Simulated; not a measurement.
# Zn_i (4-fold void) (−1) in a 54-atom cell of ZnS (F-43m)

How does the lattice of ZnS (F-43m) respond to Zn_i (4-fold void) at charge −1, and which states lie at the filling edge? The model is a cell of 54 host atoms with 1 Zn put in.

Main program and level: unnamed code; plane-wave PAW DFT, r2SCAN; relaxation and single points of a defect supercell at fixed charge in a uniform background.

### 1. The starting structure

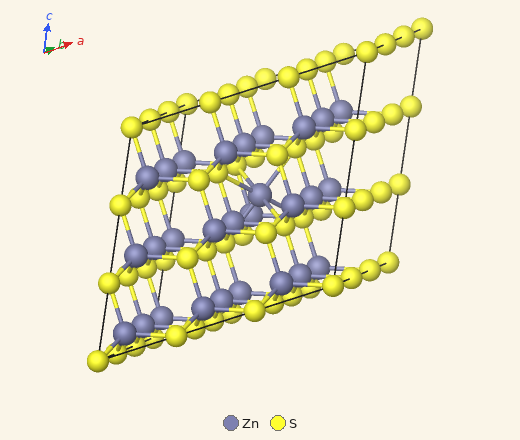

The cell as given, slightly off an axis (zinc blue, sulfur yellow). Bonds to atoms that aren't drawn are left out. Some periodic images of atoms are drawn too.

The cell holds 55 atoms: 28 Zn and 27 S. Its edges and angles: a = 11.435 Å, b = 11.435 Å, c = 11.435 Å, α = 60.0°, β = 60.0°, γ = 60.0°. It derives from ZnS (space group F-43m). Nearest the centre at fractional (0.083, 0.750, 0.750): Zn55 at 0.00 Å, Zn17 at 2.33 Å, Zn13 at 2.33 Å, Zn5 at 2.33 Å, Zn35 at 2.33 Å, S52 at 2.70 Å, S48 at 2.70 Å, S54 at 2.70 Å. The cell carries charge −1.

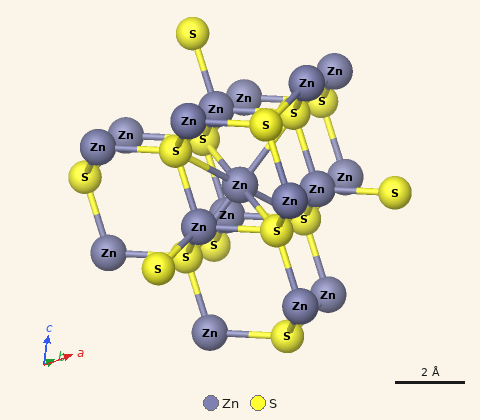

The atoms within 5 Å of the centre.

Known beforehand: the electronic dielectric constant, 6.09, and the static one, 9.21, computed on the host (DFPT, PBEsol, on the r2SCAN cell), and a cell off the functional's own equilibrium shifts the ionic part.

The cell's shortest repeat is 11.4 Å.

The total moment is held at 1 μB.

### 2. Relaxing the atoms, r2SCAN

Random displacements of about 0.05 Å break the site symmetry at the start, so that the relaxation can reach a distorted minimum if there is one. Forces are taken at one point at (¼, ¼, ¼). The cell holds 1 electron more than the neutral one, with a uniform background that keeps it neutral on the whole. The electron count is odd, so at least one spin is unpaired; this run locks the moment at 1 μB.

Input file qm1_M1.relax/input.yaml:

```yaml
crystal:
  lattice:
    - [0.0, 8.08548368, 8.08548368]
    - [8.08548368, 0.0, 8.08548368]
    - [8.08548368, 8.08548368, 0.0]
  atoms:
    - { symbol: Zn, position: [0.0, 0.0, 0.0] }
    - { symbol: S, position: [0.25, 0.25, 0.25] }
    - { symbol: Zn, position: [0.0, 0.0, 0.33333333] }
    - { symbol: S, position: [0.25, 0.25, 0.58333333] }
    - { symbol: Zn, position: [0.0, 0.0, 0.66666667] }
    - { symbol: S, position: [0.25, 0.25, 0.91666667] }
    - { symbol: Zn, position: [0.0, 0.33333333, 0.0] }
    - { symbol: S, position: [0.25, 0.58333333, 0.25] }
    - { symbol: Zn, position: [0.0, 0.33333333, 0.33333333] }
    - { symbol: S, position: [0.25, 0.58333333, 0.58333333] }
    - { symbol: Zn, position: [0.0, 0.33333333, 0.66666667] }
    - { symbol: S, position: [0.25, 0.58333333, 0.91666667] }
    - { symbol: Zn, position: [0.0, 0.66666667, 0.0] }
    - { symbol: S, position: [0.25, 0.91666667, 0.25] }
    - { symbol: Zn, position: [0.0, 0.66666667, 0.33333333] }
    - { symbol: S, position: [0.25, 0.91666667, 0.58333333] }
    - { symbol: Zn, position: [0.0, 0.66666667, 0.66666667] }
    - { symbol: S, position: [0.25, 0.91666667, 0.91666667] }
    - { symbol: Zn, position: [0.33333333, 0.0, 0.0] }
    - { symbol: S, position: [0.58333333, 0.25, 0.25] }
    - { symbol: Zn, position: [0.33333333, 0.0, 0.33333333] }
    - { symbol: S, position: [0.58333333, 0.25, 0.58333333] }
    - { symbol: Zn, position: [0.33333333, 0.0, 0.66666667] }
    - { symbol: S, position: [0.58333333, 0.25, 0.91666667] }
    - { symbol: Zn, position: [0.33333333, 0.33333333, 0.0] }
    - { symbol: S, position: [0.58333333, 0.58333333, 0.25] }
    - { symbol: Zn, position: [0.33333333, 0.33333333, 0.33333333] }
    - { symbol: S, position: [0.58333333, 0.58333333, 0.58333333] }
    - { symbol: Zn, position: [0.33333333, 0.33333333, 0.66666667] }
    - { symbol: S, position: [0.58333333, 0.58333333, 0.91666667] }
    - { symbol: Zn, position: [0.33333333, 0.66666667, 0.0] }
    - { symbol: S, position: [0.58333333, 0.91666667, 0.25] }
    - { symbol: Zn, position: [0.33333333, 0.66666667, 0.33333333] }
    - { symbol: S, position: [0.58333333, 0.91666667, 0.58333333] }
    - { symbol: Zn, position: [0.33333333, 0.66666667, 0.66666667] }
    - { symbol: S, position: [0.58333333, 0.91666667, 0.91666667] }
    - { symbol: Zn, position: [0.66666667, 0.0, 0.0] }
    - { symbol: S, position: [0.91666667, 0.25, 0.25] }
    - { symbol: Zn, position: [0.66666667, 0.0, 0.33333333] }
    - { symbol: S, position: [0.91666667, 0.25, 0.58333333] }
    - { symbol: Zn, position: [0.66666667, 0.0, 0.66666667] }
    - { symbol: S, position: [0.91666667, 0.25, 0.91666667] }
    - { symbol: Zn, position: [0.66666667, 0.33333333, 0.0] }
    - { symbol: S, position: [0.91666667, 0.58333333, 0.25] }
    - { symbol: Zn, position: [0.66666667, 0.33333333, 0.33333333] }
    - { symbol: S, position: [0.91666667, 0.58333333, 0.58333333] }
    - { symbol: Zn, position: [0.66666667, 0.33333333, 0.66666667] }
    - { symbol: S, position: [0.91666667, 0.58333333, 0.91666667] }
    - { symbol: Zn, position: [0.66666667, 0.66666667, 0.0] }
    - { symbol: S, position: [0.91666667, 0.91666667, 0.25] }
    - { symbol: Zn, position: [0.66666667, 0.66666667, 0.33333333] }
    - { symbol: S, position: [0.91666667, 0.91666667, 0.58333333] }
    - { symbol: Zn, position: [0.66666667, 0.66666667, 0.66666667] }
    - { symbol: S, position: [0.91666667, 0.91666667, 0.91666667] }
    - { symbol: Zn, position: [0.083333, 0.75, 0.75] }
  host:
    repeats: [3, 3, 3]
    atoms:
      - { symbol: Zn, position: [0.0, 0.0, 0.0] }
      - { symbol: S, position: [0.75, 0.75, 0.75] }
total_charge: -1
basis:
  ecutwfc: 500
  xc_grid: 2
hamiltonian:
  xc: r2scan
  pseudopotentials: { kind: paw, paw: { folder: soft_1 } }
kpoints:
  mp_grid: { grid: [1, 1, 1], shift: [0.25, 0.25, 0.25] }
magnetization:
  spin_polarized: true
  initial_magnetization: 1
  spin_locking: { lock_magnetization: hard }
scf:
  occupations: { method: fixed }
  max_iter: 60
output:
  forces: true
  charged_corrections:
    epsilon: 6.09
    static_epsilon: 9.21
    defect_position: [0.083333, 0.75, 0.75]
relax:
  f_tol: 0.02
  max_steps: 80
  random_displacement: { amplitude: 0.05, seed: 4691 }
checkpoint:
  write: "../qm1_M1.relax.run"
  compress: false
  write_wavefunctions: true
  write_every: 100000
```

Command:

```sh
dft run input.yaml --threads 8 --pin off --max-ram 15073MiB --backend cpu --events-out ev --progress --plain --runs-dir out
```

Numbers of over 12 decimals in the logs are rounded to 6 here.

Log:

```text
[... repeated set-up lines and file paths are left out, and long positions are rounded to six places ...]
Warning: This run holds its total moment fixed (magnetization.spin_locking.lock_magnetization: hard) and mixes its density by anderson or broyden (scf.mixing.algorithm, typed or taken by auto). [...]
Engine: dft, aarch64-unknown-linux-gnu
Pseudopotentials: kind: paw
Pseudopotential: Zn, paw, valence charge 12, recommended cutoff 500 eV (meta_gga), soft_1/Zn.paw
Pseudopotential: S, paw, valence charge 6, recommended cutoff 500 eV (meta_gga), soft_1/S.paw
Functional definition: r2SCAN
  parameter k0 = 0.174
  parameter k1 = 0.065
  parameter a1 = 4.9479
  exchange = r2scan_x(k0 = k0, k1 = k1, a1 = a1)
  correlation = r2scan_c
Crystal: 55 atoms, lattice volume = 1057.178 Å³
Basis set: ecut = 500 eV, 26813 PW (Γ), exchange–correlation on 180×180×180 points (8 copies of the dense FFT grid, shifted against one another)
Bands: 305, of which v1, the nominal top of the filled ones, is band 250 counted from 1 (249 counted from 0)
Symmetry: 1 space group operations
k-points: 1
Non-local potential: Zn, projectors of the file, l = 0: 2, l = 1: 2, l = 2: 3, l = 3: 1
Non-local potential: S, projectors of the file, l = 0: 2, l = 1: 2, l = 2: 1
PAW form: soft (Blöchl's): semilocal exchange-correlation on the pseudo side does not see the compensation charge
PAW frozen core: Zn, regenerated for the run's functional (the file was generated under x = pbe(κ = 0.804, μ = 0.219515), c = pbe(β = 0.066725))
PAW frozen core: S, regenerated for the run's functional (the file was generated under x = pbe(κ = 0.804, μ = 0.219515), c = pbe(β = 0.066725))
PAW one-centre angular grid: Zn, 590 points (default); XC on 160 Gauss nodes
PAW one-centre angular grid: S, 302 points (default); XC on 160 Gauss nodes
Initial density: superposition of atomic densities (chi_scale 0.1, normalization cell, long waves kept (reshape's long-wave potential 0.14 eV rms))
Starting moments: Σ|m| = 1 μB on 55 of 55 sites
Initial wavefunctions: pseudopotential atomic-orbital guess
Functional: x = r2scan, c = r2scan; τ floored in thin density (d = 2e-4 eV/Å³)
iter 1 solved again at ethr=2.89e-3 eV; its pass at ethr=3.10e-3 eV (dr2=1.44e1 eV) is discarded
SCF iter   1: F=—  HF=-117612.814481 eV  |F-HF|=—  |Δ(HF+E_count)|=         —  Δρ=2.37e-2 (↑2.17e-2 ↓2.37e-2)  dr2=1.44e1  dr2_τ=1.11e-1  dr2_m=1.64e-2  M=1.000 μB ∫|m|=1.000 μB  β_m=1.20  ethr=2.89e-3  ⟨swp⟩=1.0  Hψ=3076  notcnv=0  defer=102
preconditioner: auto → Resta (q_TF=auto, 2.407 Å⁻¹)  ε∞=5.6  [insulator: Δε(μ)=0.187 eV  Ē_g=11.859 eV  n_scr=258 (ndim 8)  ℏωp=25.5 eV  f_vac=0.000  ε∞_Penn≈5.6]
spin=Collinear: Resta preconditioning applied to the charge; magnetization (m = ρ↑ − ρ↓) channel mixes plain (no charge-response kernel on spin).
SCF iter   2: F=—  HF=-117612.291211 eV  |F-HF|=—  |Δ(HF+E_count)|=   5.23e-1  Δρ=1.40e-2 (↑1.40e-2 ↓1.39e-2)  dr2=6.19e0  dr2_τ=1.02e-2  dr2_m=6.80e-4  M=1.000 μB ∫|m|=1.035 μB  β_m=1.20  ethr=2.88e-3  ⟨swp⟩=4.0  Hψ=918  notcnv=0  defer=105  κ⁻¹=1.0e0(r=1)
SCF iter   3: F=—  HF=-117612.221502 eV  |F-HF|=—  |Δ(HF+E_count)|=   6.97e-2  Δρ=5.33e-3 (↑5.29e-3 ↓5.33e-3)  dr2=1.02e0  dr2_τ=2.77e-3  dr2_m=1.76e-3  M=1.000 μB ∫|m|=1.079 μB  β_m=1.20  ethr=1.24e-3  ⟨swp⟩=3.5  Hψ=1159  notcnv=0  defer=106  κ⁻¹=4.7e-2(r=2)
SCF iter   4: F=—  HF=-117612.238249 eV  |F-HF|=—  |Δ(HF+E_count)|=   1.67e-2  Δρ=1.97e-3 (↑1.86e-3 ↓1.97e-3)  dr2=1.27e-1  dr2_τ=5.81e-4  dr2_m=1.67e-3  M=1.000 μB ∫|m|=1.083 μB  β_m=1.20  ethr=2.05e-4  ⟨swp⟩=3.5  Hψ=986  notcnv=0  defer=107  κ⁻¹=8.8e-3(r=3)
SCF iter   5: F=—  HF=-117612.265692 eV  |F-HF|=—  |Δ(HF+E_count)|=   2.74e-2  Δρ=1.15e-3 (↑1.15e-3 ↓1.11e-3)  dr2=4.64e-2  dr2_τ=1.69e-4  dr2_m=4.20e-4  M=1.000 μB ∫|m|=1.082 μB  β_m=1.20  ethr=2.54e-5  ⟨swp⟩=2.0  Hψ=515  notcnv=0  defer=107  κ⁻¹=3.3e-3(r=4)
SCF iter   6: F=—  HF=-117612.274709 eV  |F-HF|=—  |Δ(HF+E_count)|=   9.02e-3  Δρ=4.14e-4 (↑3.79e-4 ↓4.14e-4)  dr2=5.06e-3  dr2_τ=2.72e-5  dr2_m=5.90e-5  M=1.000 μB ∫|m|=1.083 μB  β_m=1.20  ethr=9.30e-6  ⟨swp⟩=3.5  Hψ=961  notcnv=0  defer=107  κ⁻¹=6.0e-4(r=5)
SCF iter   7: F=—  HF=-117612.275472 eV  |F-HF|=—  |Δ(HF+E_count)|=   7.63e-4  Δρ=3.22e-4 (↑3.20e-4 ↓3.22e-4)  dr2=2.90e-3  dr2_τ=1.23e-5  dr2_m=1.43e-6  M=1.000 μB ∫|m|=1.082 μB  β_m=1.20  ethr=1.01e-6  ⟨swp⟩=1.0  Hψ=610  notcnv=0  defer=107  κ⁻¹=5.7e-5(r=6)
SCF iter   8: F=—  HF=-117612.276250 eV  |F-HF|=—  |Δ(HF+E_count)|=   7.78e-4  Δρ=8.78e-5 (↑7.41e-5 ↓8.78e-5)  dr2=1.96e-4  dr2_τ=1.01e-6  dr2_m=3.18e-6  M=1.000 μB ∫|m|=1.081 μB  β_m=1.20  ethr=5.81e-7  ⟨swp⟩=2.0  Hψ=980  notcnv=0  defer=107  κ⁻¹=5.7e-6(r=7)
SCF iter   9: F=—  HF=-117612.276338 eV  |F-HF|=—  |Δ(HF+E_count)|=   8.72e-5  Δρ=7.86e-5 (↑7.86e-5 ↓7.45e-5)  dr2=1.47e-4  dr2_τ=5.23e-7  dr2_m=2.00e-7  M=1.000 μB ∫|m|=1.082 μB  β_m=1.20  ethr=3.93e-8  ⟨swp⟩=2.0  Hψ=953  notcnv=0  defer=107  κ⁻¹=2.8e-6(r=8)
SCF iter  10: F=—  HF=-117612.276367 eV  |F-HF|=—  |Δ(HF+E_count)|=   2.96e-5  Δρ=2.68e-5 (↑2.33e-5 ↓2.68e-5)  dr2=2.11e-5  dr2_τ=9.48e-8  dr2_m=2.11e-7  M=1.000 μB ∫|m|=1.082 μB  β_m=1.20  ethr=2.94e-8  ⟨swp⟩=2.0  Hψ=953  notcnv=0  defer=107  κ⁻¹=1.5e-6(r=8)
SCF iter  11: F=-117612.276350 eV  HF=-117612.276351 eV  |F-HF|=1.46e-6  |Δ(HF+E_count)|=   1.58e-5  Δρ=1.11e-5 (↑1.10e-5 ↓1.11e-5)  dr2=3.57e-6  dr2_τ=1.94e-8  dr2_m=9.64e-9  M=1.000 μB ∫|m|=1.082 μB  ethr=2.00e-9  ⟨swp⟩=4.0  Hψ=2061  notcnv=0
SCF 1 converged in 11 iterations: F = -117612.276350 eV  dr2 = 3.57e-6
  greatest PAW one-centre occupation: 0.986 electrons in one spin orbital (limit 2), on the Zn atom at site 54 (counted from 0), in its partial waves of l = 2
relax step   1: F+E_penalty+E_count = -117612.27634978 eV  Δ(F+E_penalty+E_count) = +0.000e0 eV  max|allowed force component| = 1.429e0 eV/Å  Δτ_max = 0.0000 Å  (11 SCF iters, dr2 threshold 1.00e-5 eV, accepted)
[... the SCF cycles and remarks between the steps are left out from here to the last step ...]
relax step   2: F+E_penalty+E_count = -117613.14349877 eV  Δ(F+E_penalty+E_count) = -8.671e-1 eV  max|allowed force component| = 7.382e-1 eV/Å  Δτ_max = 0.0849 Å  (7 SCF iters, dr2 threshold 1.00e-4 eV, accepted)
relax step   3: F+E_penalty+E_count = -117613.45014577 eV  Δ(F+E_penalty+E_count) = -3.066e-1 eV  max|allowed force component| = 1.026e-1 eV/Å  Δτ_max = 0.1702 Å  (9 SCF iters, dr2 threshold 3.41e-5 eV, accepted)
relax step   4: F+E_penalty+E_count = -117613.46203853 eV  Δ(F+E_penalty+E_count) = -1.189e-2 eV  max|allowed force component| = 8.880e-2 eV/Å  Δτ_max = 0.1073 Å  (11 SCF iters, dr2 threshold 6.58e-7 eV, accepted)
[...]
SCF iter   2: F=—  HF=-117613.471048 eV  |F-HF|=—  |Δ(HF+E_count)|=   1.61e-3  Δρ=9.58e-5 (↑9.58e-5 ↓9.41e-5)  dr2=2.35e-4  dr2_τ=1.03e-6  dr2_m=1.00e-7  M=1.000 μB ∫|m|=1.085 μB  β_m=1.20  ethr=1.43e-7  ⟨swp⟩=2.0  Hψ=1172  notcnv=0  defer=106  κ⁻¹=1.0e0(r=1)
SCF iter   3: F=—  HF=-117613.471062 eV  |F-HF|=—  |Δ(HF+E_count)|=   1.35e-5  Δρ=6.47e-5 (↑6.37e-5 ↓6.47e-5)  dr2=1.04e-4  dr2_τ=3.46e-7  dr2_m=2.18e-8  M=1.000 μB ∫|m|=1.084 μB  β_m=1.20  ethr=4.70e-8  ⟨swp⟩=2.0  Hψ=511  notcnv=0  defer=104  κ⁻¹=3.6e-2(r=2)
SCF iter   4: F=—  HF=-117613.471082 eV  |F-HF|=—  |Δ(HF+E_count)|=   2.05e-5  Δρ=1.42e-5 (↑1.42e-5 ↓1.40e-5)  dr2=9.16e-6  dr2_τ=2.37e-8  dr2_m=3.37e-8  M=1.000 μB ∫|m|=1.084 μB  β_m=1.20  ethr=2.09e-8  ⟨swp⟩=2.0  Hψ=959  notcnv=0  defer=102  κ⁻¹=1.2e-3(r=3)
SCF iter   5: F=—  HF=-117613.471738 eV  |F-HF|=—  |Δ(HF+E_count)|=   6.56e-4  Δρ=8.17e-6 (↑8.15e-6 ↓8.17e-6)  dr2=3.15e-6  dr2_τ=7.45e-9  dr2_m=2.53e-8  M=1.000 μB ∫|m|=1.084 μB  β_m=1.20  ethr=1.83e-9  ⟨swp⟩=2.0  Hψ=813  notcnv=0  defer=102  κ⁻¹=9.3e-4(r=4)
SCF iter   6: F=—  HF=-117613.471739 eV  |F-HF|=—  |Δ(HF+E_count)|=   7.42e-7  Δρ=3.33e-6 (↑3.06e-6 ↓3.33e-6)  dr2=4.24e-7  dr2_τ=1.77e-9  dr2_m=5.44e-9  M=1.000 μB ∫|m|=1.084 μB  β_m=1.20  ethr=6.31e-10  ⟨swp⟩=2.5  Hψ=993  notcnv=0  defer=102  κ⁻¹=2.1e-4(r=5)
SCF iter   7: F=—  HF=-117613.471739 eV  |F-HF|=—  |Δ(HF+E_count)|=   4.04e-8  Δρ=2.14e-6 (↑2.14e-6 ↓2.06e-6)  dr2=1.55e-7  dr2_τ=5.72e-10  dr2_m=8.39e-10  M=1.000 μB ∫|m|=1.084 μB  β_m=1.20  ethr=2.00e-11  ⟨swp⟩=4.0  Hψ=2083  notcnv=0  κ⁻¹=7.2e-5(r=6)
SCF iter   8: F=-117613.471739 eV  HF=-117613.471739 eV  |F-HF|=7.10e-9  |Δ(HF+E_count)|=   4.23e-8  Δρ=6.37e-7 (↑6.37e-7 ↓6.26e-7)  dr2=1.70e-8  dr2_τ=8.71e-11  dr2_m=2.57e-10  M=1.000 μB ∫|m|=1.084 μB  ethr=2.00e-11  ⟨swp⟩=4.0  Hψ=2061  notcnv=0
SCF 7 converged in 8 iterations: F = -117613.471739 eV  dr2 = 1.70e-8
relax step   7: F+E_penalty+E_count = -117613.47173864 eV  Δ(F+E_penalty+E_count) = -2.788e-4 eV  max|allowed force component| = 4.730e-3 eV/Å  Δτ_max = 0.0056 Å  (8 SCF iters, accepted)
NSCF: frozen V_eff on 1 k-points
the band table was solved once a step of the walk had ended and its energy, with any forces and stress, was formed, with the checks that follow a solve (2640 applications of the Hamiltonian). They found nothing against the state; [...]
iter 1 solved again at ethr=3.42e-12 eV; its pass at ethr=3.10e-3 eV (dr2=1.70e-8 eV) is discarded
SCF iter   1: F=—  HF=-117613.471739 eV  |F-HF|=—  |Δ(HF+E_count)|=         —  Δρ=6.36e-7 (↑6.36e-7 ↓6.26e-7)  dr2=1.70e-8  dr2_τ=8.70e-11  dr2_m=2.56e-10  M=1.000 μB ∫|m|=1.084 μB  β_m=1.20  ethr=3.42e-12  ⟨swp⟩=2.0  Hψ=2191  notcnv=0
SCF iter   2: F=-117613.471739 eV  HF=-117613.471739 eV  |F-HF|=6.04e-9  |Δ(HF+E_count)|=   3.61e-9  Δρ=4.97e-7 (↑4.97e-7 ↓4.94e-7)  dr2=1.11e-8  dr2_τ=3.34e-11  dr2_m=1.92e-11  M=1.000 μB ∫|m|=1.084 μB  ethr=3.41e-12  ⟨swp⟩=3.0  Hψ=1119  notcnv=0
SCF 8 converged in 2 iterations: F = -117613.471739 eV  dr2 = 1.11e-8
NSCF: frozen V_eff on 1 k-points
the band table was solved once a step of the walk had ended and its energy, with any forces and stress, was formed, with the checks that follow a solve (1835 applications of the Hamiltonian). They found nothing against the state; [...]
SCF converged after 2 iterations
Stability not checked: this state was not tested for a lower state beside it, because the mixer in use, unlike msr1, does not test its closes by its own steps (another_mixer; see scf.mixing.algorithm and scf.lower_state_search)
Magnetization: 1.0000 μB (250.0000 up, 249.0000 down)
Absolute magnetization: 1.1016 μB (∫|ρ↑−ρ↓|, with the PAW one-centre terms)
Spin contamination: 0.0009 ħ² per cell (⟨S²⟩ above its minimum at these occupations)
Per-site moments (μB) at R_I (Å): [(0.00425336, 0.953369), (0.012503, 0.958750), (0.0028573, 0.944793), [... 52 left out ...]
Free energy (F): -117613.471739 eV
Harris-Foulkes:  -117613.471739 eV  (|F-HF|=6.04e-9)
Internal energy: -117613.471739 eV  (E = F + TS)
E sigma→0 (E₀):  -117613.471739 eV
Fermi energy:    8.979036 (↑ 8.979036, ↓ 7.738682) eV
--- Per-component energies (eV) ---
  E_band       = 71.960008
  E_kinetic    = 6982.759913
  E_local      = -63470.268628  (includes V_loc(G=0)·N_el)
  E_nonlocal   = 24069.522964
  E_hartree    = 24327.685167
  E_xc         = -4242.266786
  E_vxc        = -3867.221305  (∫ρ·V_xc dr)
  E_paw        = -70315.309379  (= ΣΔE_a)
  E_vpaw       = -12486.532600  (= ΣTr[D̂ρ^β])
  E_aug_tail   = 0.001986  (compensation charges beyond the density's cutoff)
  E_vtau       = 188.327697  (kinetic-family band-sum trace: ∫τ·v_τ [+ j·A + Jᵃ·Aᵃ] dr)
  E_ewald      = -34957.520002
  E_core_change = -8.076974  (= ΣΔE_core)
  E_smearing   = -0.000000  (= −TS)
  E_closure    = -0.000000  (closes the sum)
  E_deformation_potential = -12.137880  (in the stress; not in F)
  Σ components = -117613.471739   (vs F -117613.471739, Δ=0.00e0)
--- Forces (eV/Å), atoms counted from 1 ---
  atom   1  Zn     0.00237953    -0.00107836     0.00120927
  atom   2  S     -0.00100756     0.00072825    -0.00034375
  [... 2 atoms left out ...]
  atom   5  Zn     0.00006482     0.00142817     0.00011624
  [... 4 atoms left out ...]
  atom  10  S     -0.00084705    -0.00108503    -0.00054421
  [... 2 atoms left out ...]
  atom  13  Zn    -0.00177701    -0.00106773     0.00036465
  [... 2 atoms left out ...]
  atom  16  S     -0.00248623    -0.00088726     0.00229613
  atom  17  Zn     0.00323427     0.00436714     0.00227949
  [... 17 atoms left out ...]
  atom  35  Zn     0.00079254    -0.00043961    -0.00139991
  [... 12 atoms left out ...]
  atom  48  S      0.00015266    -0.00199175    -0.00044810
  [... 3 atoms left out ...]
  atom  52  S     -0.00199062    -0.00366653    -0.00263514
  [... 1 atom left out ...]
  atom  54  S      0.00293104    -0.00088858    -0.00256852
  atom  55  Zn    -0.00055375     0.00210587    -0.00019859
  max |Σ_I F_I| component: 7.55e-4 eV/Å
--- Charged-cell corrections in eV (Makov–Payne, q = -1.000 e, ε = 9.210) ---
  F (periodic)     = -117613.471739  (uncorrected; the corrections below are reported, never added to it)
  E_corr1          = +0.221642  (monopole, q²α_M/2εL)
  F Makov-Payne    = -117613.250096  (F + E_corr1; no measured alignment; for a localised charge, not one spread in a band: unchecked)
  no potential alignment in this run, which stands beside a crystal: run the host's input off dft write-host-input, and read the two finished runs by dft place-levels (neither reads a slab, a wire or a sheet, whose cell leaves a vacuum)
--- Band table (eV) ---
  k-point 0 ↑: bands = ["-7.9254", "-7.5325", "-7.3284", "-7.3279", [... 297 left out ...] "12.9628", "13.0622", "13.0634", "13.1715"]
  k-point 0 ↓: bands = ["-7.9048", "-7.5120", "-7.3084", "-7.3080", [... 297 left out ...] "12.9952", "13.0922", "13.0934", "13.2039"]
--- Relaxed structure (7 steps of the walk, 7 accepted, 0 SCFs on fresh bases) ---
  F+E_penalty+E_count = -117613.47173864 eV   max|allowed force component| = 4.730e-3 eV/Å
  atoms:
    - { symbol: Zn, position: [-0.001760, -0.000849, -0.000353] }
    - { symbol: S, position: [0.249768, 0.249038, 0.249530] }
    [... 2 atoms left out ...]
    - { symbol: Zn, position: [-0.011675, 0.020496, 0.655264] }
    [... 4 atoms left out ...]
    - { symbol: S, position: [0.267330, 0.571998, 0.572578] }
    [... 2 atoms left out ...]
    - { symbol: Zn, position: [-0.011459, 0.654921, 0.020473] }
    [... 2 atoms left out ...]
    - { symbol: S, position: [0.252706, 0.919763, 0.577105] }
    - { symbol: Zn, position: [0.006208, 0.672570, 0.673137] }
    [... 17 atoms left out ...]
    - { symbol: Zn, position: [0.352781, 0.655207, 0.655766] }
    [... 12 atoms left out ...]
    - { symbol: S, position: [0.905546, 0.572000, 0.934501] }
    [... 3 atoms left out ...]
    - { symbol: S, position: [0.905533, 0.934093, 0.572589] }
    [... 1 atom left out ...]
    - { symbol: S, position: [0.910056, 0.919624, 0.919883] }
    - { symbol: Zn, position: [0.090406, 0.758144, 0.758091] }
```

It took 3.4 min on 8 threads of Arm Neoverse V2, shared host; peak memory 5.1 GiB; 27 min of CPU time.

[end of part 1 of 2]

[Logs are printed without paths, hosts, clocks, repeated set-up lines and the standing remarks that a program may print on its own settings, such as how far it seeks lower states.]

[Hosts, paths, dates, database ids (printed as entryN), source tags and the programs' standing remarks are cut or masked in the printed files.]

[A defect's name tells the site on which it was built; relaxed atoms can leave that site.]

[For some hosts the program warned that the k-mesh of the response run may be too coarse for force constants and the static dielectric constant; such warnings are not shown here.]
